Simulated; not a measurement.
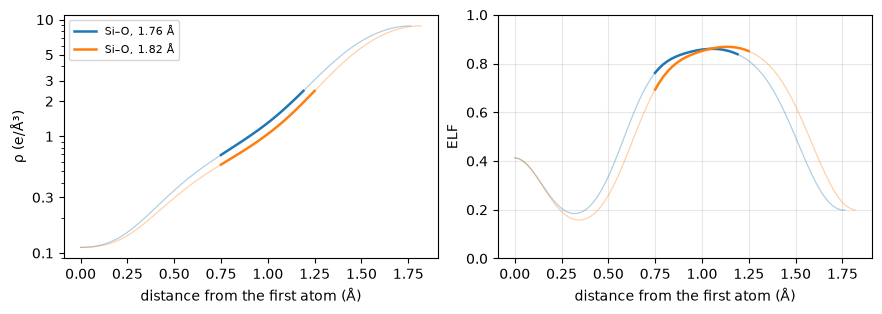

SiO$_{2}$. Valence electron density and electron localisation function along straight lines between neighbouring atoms. Thin, pale parts lie inside the atomic spheres.

Space group P4₂/mnm; a structure from a database of computed crystals, not necessarily the ambient phase; computed pressure about −7 GPa in this cell; PAW files of the earlier set (soft_1).

These are results of DFT LDA, scalar-relativistic, plane waves, PAW, not measurements.

The density is the valence pseudo-density of a PAW calculation; it isn't the true density close to the nuclei.

```
Si O
1.0
     4.20500    0.00000    0.00000
     0.00000    4.20500    0.00000
     0.00000    0.00000    2.66131
Si O
2 4
Cartesian
  2.1025 2.1025 1.3307
  0.0000 0.0000 0.0000
  2.9201 2.9201 0.0000
  0.8176 3.3874 1.3307
  1.2849 1.2849 0.0000
  3.3874 0.8176 1.3307
```

**Compare the contacts.**

Si–O (1.76 Å): ρ is about 0.95 e/Å³ halfway; the ELF peaks at about 0.85 between the atoms.
Si–O (1.82 Å): ρ at the midpoint is about 0.83 e/Å³; the ELF peaks at about 0.85 between the atoms.

Timing: the LDA single point behind this (6 atoms in its input) took 5.2 s (wall time) on 2 threads of Arm Neoverse N1, with a peak memory of 0.32 GiB. Launch command: `dft run input.yaml --threads 2 --pin off --max-ram 4096MiB --backend cpu --events-out ev --progress --plain --runs-dir out`. The host was shared with other jobs. The program was a development build.
